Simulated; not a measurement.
# Spectral function of monolayer ZrS₃

A single sheet of ZrS₃, cut from the crystal (space group P2₁/m), with relaxed atoms (a = 5.025 Å and b = 3.570 Å in the plane). On the left, the states along lines of the zone; on the right, cuts at fixed wave vector, each scaled to its own maximum. Calculated with the PBEsol functional (a plane-wave cutoff of 420 eV and 6 × 8 × 1 k-points). Zero is the highest filled state on the path.

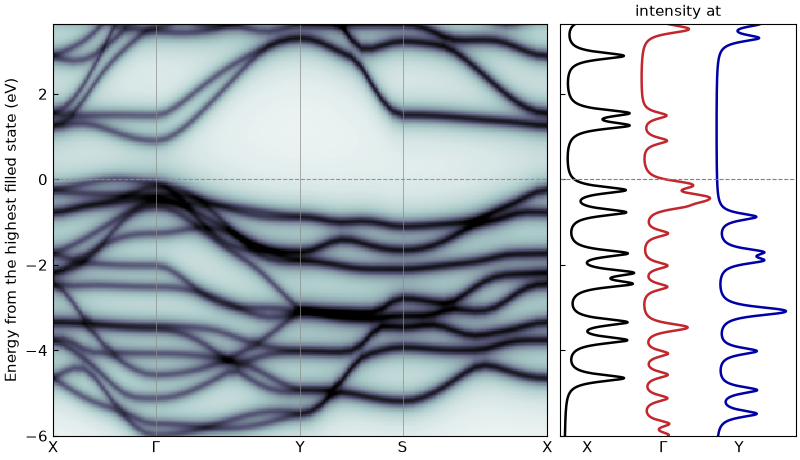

The highest filled state on the path lies between Γ and X, about 40 % of the way from Γ, the lowest empty one at Γ: an indirect gap of 0.90 eV, with 0.99 eV for the smallest vertical step, between Γ and X, about 10 % of the way from Γ. The two differ so little that spin–orbit coupling, another lattice constant or another functional could make the gap direct. The curve at X has its uppermost filled peaks at −0.26, −0.78 and −1.74 eV.

For this picture levels are drawn 200 meV wide (full width at half height), and joined by number between the computed points, so a crossing can look like a narrow gap; dark means much weight. Kohn–Sham levels stand in for the energies that photoemission would measure, and matrix elements, which fade or hide some bands in a real spectrum, are left out. Photoemission itself sees only the part below zero. Gaps from this functional are too small as a rule. Spin–orbit coupling is left out.

Measured cost: 31 s on 2 threads of Arm Neoverse V1, shared host (SCF, states at listed k-points, fields at the nuclei and DOS, PBEsol, ZrS3, 8 atoms, k-mesh 6×8×1, cutoff 420 eV).
